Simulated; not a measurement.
# Zone-centre vibrations of NH₄Br

NH₄Br in the cubic space group P4̄3m; a = 3.882 Å. Zone-centre modes computed with LDA by linear response. Each line is drawn with a width of 12 cm⁻¹, chosen for the plot; the lines are those of transverse modes, and the longitudinal ones of polar modes lie higher.

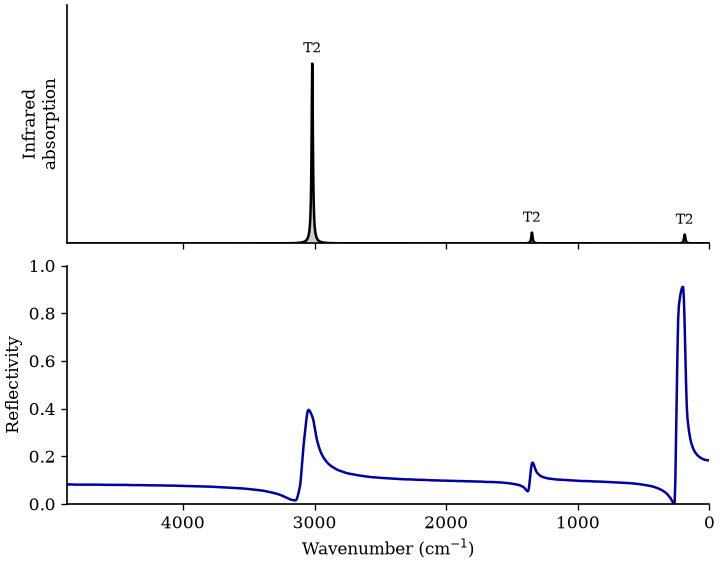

Of the 18 modes at the zone centre three are acoustic. The other 15 lie at six frequencies. In the infrared spectrum the T2 mode at 3017.2 cm⁻¹ stands out. The vibrations raise the dielectric constant from 3.37 (electrons alone) to 6.22. More than 80 % of the light is reflected from about 195 to 235 cm⁻¹: the reststrahlen band. The reflectivity treats each mode as an oscillator whose damping is assumed to be 2 % of its frequency.

| frequency (cm⁻¹) | modes | symmetry | infrared (strongest = 100) |
| --- | --- | --- | --- |
| 188.3 | 3 | T2 | 5.1 |
| 432.0 | 3 | T1 | 0 |
| 1348.7 | 3 | T2 | 6.2 |
| 1635.9 | 2 | E | 0 |
| 3006.8 | 1 | A1 | 0 |
| 3017.2 | 3 | T2 | 100 |

Measured cost: 9 s on 4 threads of Arm Neoverse V2, shared host (DFPT phonons, LDA, H4BrN, 6 atoms, k-mesh 6×6×6, cutoff 420 eV).
